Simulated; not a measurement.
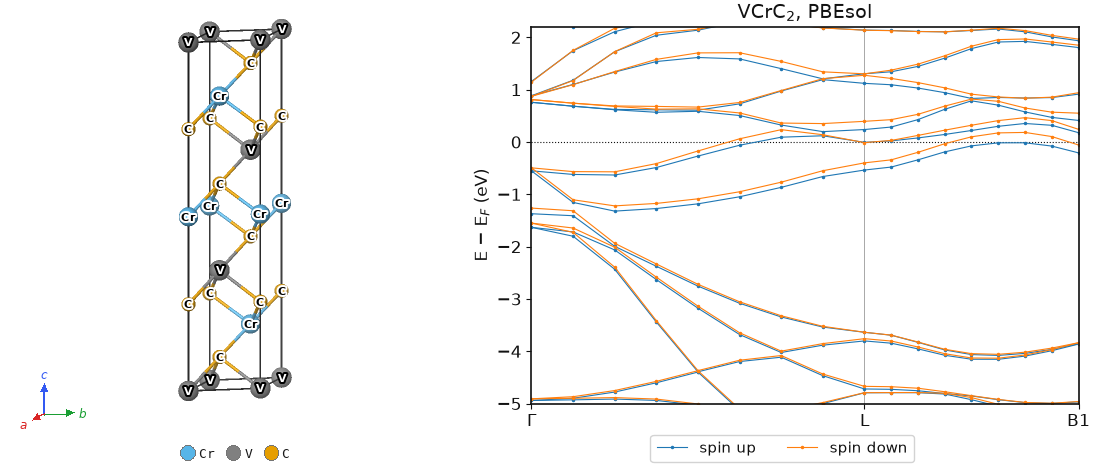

Band structure, beside the structure. Energies are counted from the Fermi level.

Structure: VCrC₂, space group R-3m (No. 166), 4 atoms in the primitive cell, strain z of −0.02; a = 2.921 Å, c = 13.934 Å (hexagonal axes).

Level of theory: PBEsol, all-electron LAPW, collinear spin, ferromagnetic start that ends with little or no moment, no spin-orbit coupling, 11×11×11 k mesh, Fermi-Dirac smearing of 0.05 eV.

Question: Is there a gap at the Fermi level?

Answer: A metal: bands cross the Fermi level along this path.

The cell is at −6 GPa in this functional. The cell comes from a database of computed structures, and whether it is the stable form of this composition wasn't checked. Bands are joined in order of energy, so crossings between the computed points show as kinks or gaps. In reduced coordinates of the cell that was run, L is (0.5, 0, 0) and B1 is (0.5, 0.189, −0.189).

Timing: the PBEsol band structure behind this (4 atoms in its input) needed 90 s on 4 threads of Intel Xeon at 2.5 GHz (Skylake/Cascade Lake), with a peak memory of 1.1 GiB. The host was shared, and the program was a development build.
